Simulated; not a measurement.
**Run report: Ga2AsP, single-point calculation**

Ga2AsP (4 atoms in the cell), computed with DFT r2SCAN, scalar-relativistic, plane waves, PAW, no spin polarisation.

The structure derives from a Materials Project entry. It belongs to a series of runs on one base structure; here: all atoms moved at random (sigma 0.3 A a component). Figures and captions count atoms from 1; the log counts them from 0 in places.

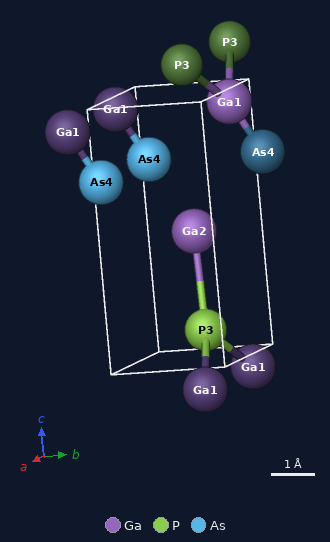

Fig. 1: The structure (ball-and-stick view of the cell of the calculation, set on other vectors, seen slightly off an axis; neighbours outside the cell are drawn fainter; atoms are numbered from 1 in the order of the input). An atom can appear more than once, as a periodic image. Near neighbours in the periodic cell (some may lie outside the picture): Ga has 1 As at 1.44 Å and 2 P at 2.28 to 2.38 Å; Ga has 1 P at 2.32 Å; P has 3 Ga at 2.28 to 2.38 Å; As has 1 Ga at 1.44 Å.

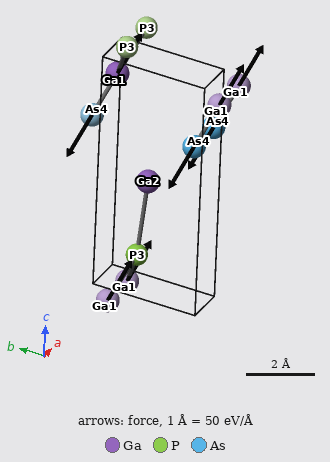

Fig. 2: Forces on the atoms as black arrows (ball-and-stick view of the cell of the calculation, set on other vectors, seen at an oblique angle; neighbours outside the cell are drawn fainter; atoms are numbered from 1 in the order of the input); the smallest are left out. The largest act on As4 (73.60 eV/Å); Ga1 (71.08 eV/Å). The geometry is not a stationary point of this energy.

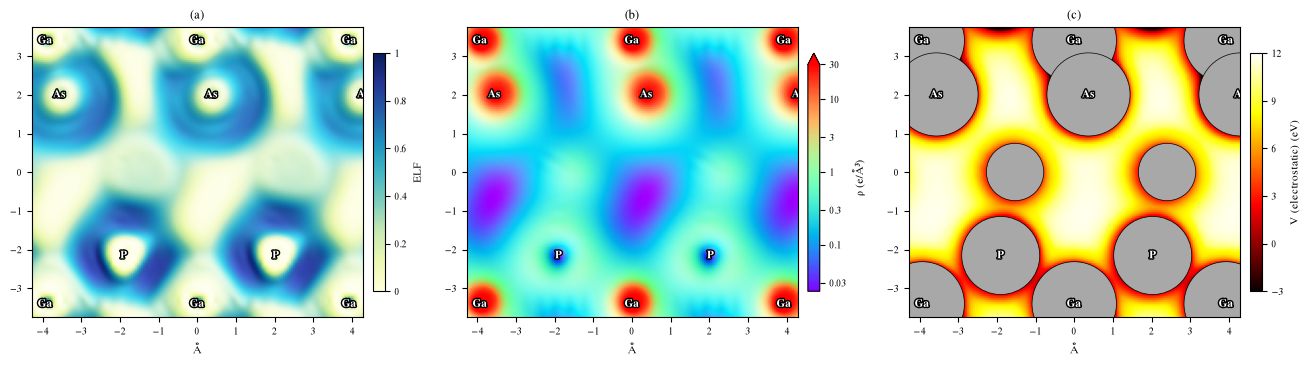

Fig. 3: (a) ELF; (b) valence pseudo-density; (c) electrostatic potential energy of an electron on the (101) plane of the conventional cell. Grey discs, where drawn, cover atomic cores. Atoms in the plane: Ga, P and As. Ga–As (1.44 Å): ρ is about 2.6 e/Å³ halfway; the ELF is about 0.45 at the midpoint. Ga–P (2.28 Å): ρ is about 0.63 e/Å³ halfway; the ELF is about 0.75 at the midpoint. Ga–P (2.38 Å): ρ is about 0.5 e/Å³ halfway; the ELF is about 0.70 at the midpoint. Away from the nuclei the density in this plane falls to 0.02 e/Å³ at its lowest. The strong features right at Ga lie inside the PAW spheres (semicore, d or f shells) and say nothing about bonding. Outside the cores the potential energy rises away from the atoms and is highest about 2.0 Å from the nearest atoms; outside the discs it spans about 14 eV, and its zero is arbitrary. The fields are those of the smooth PAW valence density.

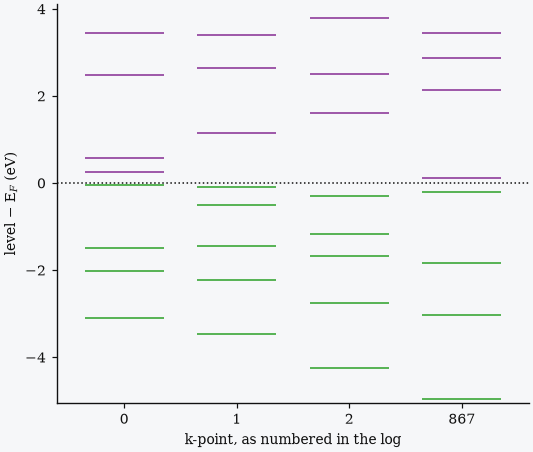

Fig. 4: Kohn–Sham levels near the Fermi level (dotted) at the few k-points that the log prints; levels within 0.02 eV of each other stand side by side. The system is metallic on the full mesh.

The input that produced these results follows, with the program's output.

Input
```yaml
crystal:
  lattice:
    - [1.9648289016, 1.1343944952, 6.420501577]
    - [-1.9648289016, 1.1343944952, 6.420501577]
    - [0.0, -2.2687889905, 6.420501577]
  atoms:
    - { symbol: Ga, position: [0.8772378203, 1.150943305, 1.0403185705] }
    - { symbol: Ga, position: [0.5842605418, 0.4154350997, 0.5265175993] }
    - { symbol: P, position: [0.7009325968, 0.6300518846, 0.5522181096] }
    - { symbol: As, position: [0.0875690312, 0.0535697007, 0.1309457106] }
basis:
  ecutwfc: 500
kpoints:
  mp_grid: { grid: [12, 12, 12] }
hamiltonian:
  xc: r2scan
scf:
  occupations: { method: gaussian, width: 0.05 }
output:
  forces: true
  stress: true
  eigenvalues: true
  write_density: true
  write_potential: true
  elf: true
  volumetric_format: npy
```

Command:
```bash
dft run input.yaml --threads 2 --pin off --max-ram 5120MiB --backend cpu --events-out ev --progress --plain --runs-dir out
```

The program's output
```
basis.fft_grid_basis auto: the FFT boxes are laid along the combinations [[1, -1, 0], [0, 1, 0], [0, -1, 1]] of the cell's own vectors, 3.930, 6.810 and 3.930 Å long. The dense box has 30×50×30 points. Along the cell's own vectors, as sized, it would have 50×50×50, 2.78 times as many. basis.fft_grid_basis: typed keeps the cell's own vectors: state it where this run's energies or levels are differenced outside the engine with another run's, or held beside a run that keeps those vectors. Those combinations have planes normal to reciprocal vector 3, as the cell's own vectors have. Each planar average written beside output.write_density, output.write_potential has a row for each plane of the box: 30. The volumetric files lie along those combinations, not along the cell's own vectors: a cube or XSF file states them, and fields.json those of NumPy files.
Engine: dft, x86_64-unknown-linux-gnu
Pseudopotentials: kind: paw
Pseudopotential: Ga, paw, valence charge 13, recommended cutoff 500 eV (meta_gga), Ga.paw
Pseudopotential: P, paw, valence charge 5, recommended cutoff 500 eV (meta_gga), P.paw
Pseudopotential: As, paw, valence charge 15, recommended cutoff 500 eV (meta_gga), As.paw
Functional definition: r2SCAN
  parameter k0 = 0.174
  parameter k1 = 0.065
  parameter a1 = 4.9479
  exchange = r2scan_x(k0 = k0, k1 = k1, a1 = a1)
  correlation = r2scan_c
Crystal: 4 atoms, lattice volume = 85.864 Å³
Basis set: ecut = 500 eV, 2135 PW (Γ), FFT grids on a1−a2, a2, −a2+a3, exchange–correlation on 120×200×120 points (64 copies of the dense FFT grid, shifted against one another)
Bands: 28, of which v1, the nominal top of the filled ones, is band 23 counted from 1 (22 counted from 0)
Symmetry: 1 space group operations
Space group: P1 (ITA 1), of the structure as read, at distance tolerance 4.4e-5 Å
k-points: 868 of 1728 (time reversal used)
Non-local potential: Ga, projectors of the file, l = 0: 2, l = 1: 2, l = 2: 3, l = 3: 1
Non-local potential: P, projectors of the file, l = 0: 2, l = 1: 2, l = 2: 2
Non-local potential: As, projectors of the file, l = 0: 2, l = 1: 2, l = 2: 3, l = 3: 1
PAW form: soft (Blöchl's): semilocal exchange-correlation on the pseudo side does not see the compensation charge
PAW frozen core: Ga, regenerated for the run's functional (the file was generated under x = pbe(κ = 0.804, μ = 0.2195149727645171), c = pbe(β = 0.06672455060314922))
PAW frozen core: P, regenerated for the run's functional (the file was generated under x = pbe(κ = 0.804, μ = 0.2195149727645171), c = pbe(β = 0.06672455060314922))
PAW frozen core: As, regenerated for the run's functional (the file was generated under x = pbe(κ = 0.804, μ = 0.2195149727645171), c = pbe(β = 0.06672455060314922))
PAW one-centre angular grid: Ga, 590 points (default); XC on 160 Gauss nodes
PAW one-centre angular grid: P, 302 points (default); XC on 160 Gauss nodes
PAW one-centre angular grid: As, 590 points (default); XC on 160 Gauss nodes
Initial density: superposition of atomic densities (neutral atoms: chi_scale 0, normalization atom), corrected by the library's trained network
Initial wavefunctions: pseudopotential atomic-orbital guess
Functional: x = r2scan, c = r2scan; τ floored in thin density (d = 2e-4 eV/Å³)
SCF iter   1: F=—  HF=-13186.678788 eV  |F-HF|=—  |Δ(HF+E_count)|=         —  Δρ=1.73e-2  dr2=1.33e-1  dr2_τ=6.44e-2  ethr=1.77e-3  ⟨swp⟩=5.6  Hψ=124829  notcnv=0
preconditioner: auto → LDOS  [metal: Δε(μ)=0.004 eV  Ē_g=15.705 eV  σ=0.050 eV  W_gap=0.04  n_scr=22 (ndim 8)  ℏωp=24.0 eV  f_vac=0.025  D(μ)=1.12/eV (n_scr^D=2)  β→1.0]
SCF iter   2: F=—  HF=-13186.766562 eV  |F-HF|=—  |Δ(HF+E_count)|=   8.78e-2  Δρ=1.16e-2  dr2=1.09e-1  dr2_τ=8.19e-4  ethr=2.89e-4  ⟨swp⟩=3.1  Hψ=74139  notcnv=0  defer=760
SCF iter   3: F=—  HF=-13186.677785 eV  |F-HF|=—  |Δ(HF+E_count)|=   8.88e-2  Δρ=2.93e-3  dr2=3.74e-3  dr2_τ=2.92e-5  ethr=2.36e-4  ⟨swp⟩=3.0  Hψ=62350  notcnv=0  defer=760
SCF iter   4: F=—  HF=-13186.677113 eV  |F-HF|=—  |Δ(HF+E_count)|=   6.72e-4  Δρ=3.80e-4  dr2=1.57e-4  dr2_τ=4.50e-6  ethr=8.13e-6  ⟨swp⟩=2.0  Hψ=46960  notcnv=0  defer=760
SCF iter   5: F=—  HF=-13186.676940 eV  |F-HF|=—  |Δ(HF+E_count)|=   1.73e-4  Δρ=1.04e-4  dr2=7.49e-6  dr2_τ=1.76e-7  ethr=3.41e-7  ⟨swp⟩=2.4  Hψ=45707  notcnv=0  defer=760
SCF iter   6: F=—  HF=-13186.676943 eV  |F-HF|=—  |Δ(HF+E_count)|=   2.47e-6  Δρ=3.22e-5  dr2=9.80e-7  dr2_τ=2.84e-8  ethr=1.63e-8  ⟨swp⟩=2.2  Hψ=44027  notcnv=0  defer=760
SCF iter   7: F=-13186.676943 eV  HF=-13186.676943 eV  |F-HF|=4.50e-9  |Δ(HF+E_count)|=   3.07e-7  Δρ=6.41e-6  dr2=3.21e-8  dr2_τ=1.13e-9  ethr=2.17e-10  ⟨swp⟩=16.9  Hψ=273156  notcnv=0
SCF 1 converged in 7 iterations: F = -13186.676943 eV  dr2 = 3.21e-8
  Residual-converged pass: ⟨swp⟩=1.0  Hψ=27822  notcnv=0  max |occ|·‖R‖ = 7.1e-9 eV (tolerance 1.0e-8 eV)  dr2=3.21e-8  dr2_τ=1.13e-9  dr2_onsite=4.03e-9  max |Δocc| = 3.8e-11
  greatest PAW one-centre occupation: 0.999 electrons in one spin orbital (limit 2), on the As atom at site 3 (counted from 0), in its partial waves of l = 2
SCF converged after 7 iterations
Free energy (F): -13186.676943 eV
Harris-Foulkes:  -13186.676943 eV  (|F-HF|=4.50e-9)
Internal energy: -13186.675538 eV  (E = F + TS)
E sigma→0 (E₀):  -13186.676240 eV
Entropy (-TS):   -0.001405 eV (-0.351 meV/atom)
Fermi energy:    7.792378 eV
--- Per-component energies (eV) ---
  E_band       = -459.670790
  E_kinetic    = 415.083239
  E_local      = -7276.760441  (includes V_loc(G=0)·N_el)
  E_nonlocal   = 217.839104
  E_hartree    = 3533.115328
  E_xc         = -264.975264
  E_vxc        = -279.125486  (∫ρ·V_xc dr)
  E_paw        = -6421.120720  (= ΣΔE_a)
  E_vpaw       = -617.288823  (= ΣTr[D̂ρ^β])
  E_aug_tail   = -0.000092  (compensation charges beyond the density's cutoff)
  E_vtau       = 14.348992  (kinetic-family band-sum trace: ∫τ·v_τ [+ j·A + Jᵃ·Aᵃ] dr)
  E_ewald      = -3387.002302
  E_core_change = -2.854390  (= ΣΔE_core)
  E_smearing   = -0.001405  (= −TS)
  E_closure    = -0.000000  (closes the sum)
  Σ components = -13186.676943   (vs F -13186.676943, Δ=0.00e0)
--- Forces (eV/Å), atoms counted from 1 ---
  atom   1  Ga   -28.98591318     4.09771611   -64.77219052
  atom   2  Ga    -0.36284598    -0.26212995    -0.95354860
  atom   3  P     -0.67988547    -0.22097424    -1.36772654
  atom   4  As    30.02864319    -3.61455685    67.09340207
  max |Σ_I F_I| component: 6.36e-5 eV/Å
--- Stress (GPa, compression-positive) ---
       33.920750      -4.475181      72.250510
       -4.475181       0.057535     -10.319507
       72.250511     -10.319507     156.227305
  P = ⅓ Tr σ = 63.4019 GPa (634.019 kbar)
--- Band table (eV; the first three rows and the last of 868) ---
  k-point 0: bands = ["-30.8901", "-30.5054", "-30.4858", "-29.7425", "-29.7389", "-11.9674", "-11.1528", "-11.1414", "-10.0713", "-10.0073", "-8.1132", "-8.0618", "-8.0500", "-8.0159", "-7.9869", "-6.2758", "-3.1701", "-0.3300", "4.6980", "5.7618", "6.3093", "7.7512", "8.0524", "8.3679", "10.2668", "11.2474", "12.0776", "12.6511"]
  k-point 1: bands = ["-30.8906", "-30.5055", "-30.4858", "-29.7424", "-29.7389", "-11.9667", "-11.1533", "-11.1420", "-10.0691", "-10.0072", "-8.1118", "-8.0624", "-8.0486", "-8.0169", "-7.9884", "-6.2139", "-3.1391", "-0.2609", "4.3143", "5.5730", "6.3542", "7.2987", "7.7092", "8.9522", "10.4269", "11.1992", "11.9470", "12.7269"]
  k-point 2: bands = ["-30.8906", "-30.5055", "-30.4859", "-29.7423", "-29.7387", "-11.9637", "-11.1546", "-11.1433", "-10.0630", "-10.0068", "-8.1079", "-8.0642", "-8.0450", "-8.0198", "-7.9918", "-6.0323", "-3.0599", "-0.0631", "3.5480", "5.0379", "6.1271", "6.6121", "7.5024", "9.3928", "10.2898", "11.5833", "11.9685", "12.8101"]
  k-point 867: bands = ["-30.8904", "-30.5054", "-30.4858", "-29.7425", "-29.7389", "-11.9659", "-11.1529", "-11.1413", "-10.0715", "-10.0073", "-8.1049", "-8.0619", "-8.0495", "-8.0161", "-7.9867", "-6.1463", "-3.8928", "2.0896", "2.8344", "4.7546", "5.9469", "7.5886", "7.8973", "9.9265", "10.6652", "11.2308", "12.4029", "12.8162"]
```

Results in brief

```tsv
quantity	value
outcome	converged
space group (tolerance 0.01 Å)	P1 (1)
electrons treated	46
free energy	−13186.6769 eV
Fermi energy	7.792 eV
gap on the k-point mesh	none (metallic)
pressure	63.40 GPa
largest force (length of the vector)	73.596 eV/Å
hardware	2 threads of AMD EPYC (Zen 5), 32 GiB of memory available, shared host
wall time	1.8 min (CPU time 3.6 min)
peak memory	2.2 GiB
```
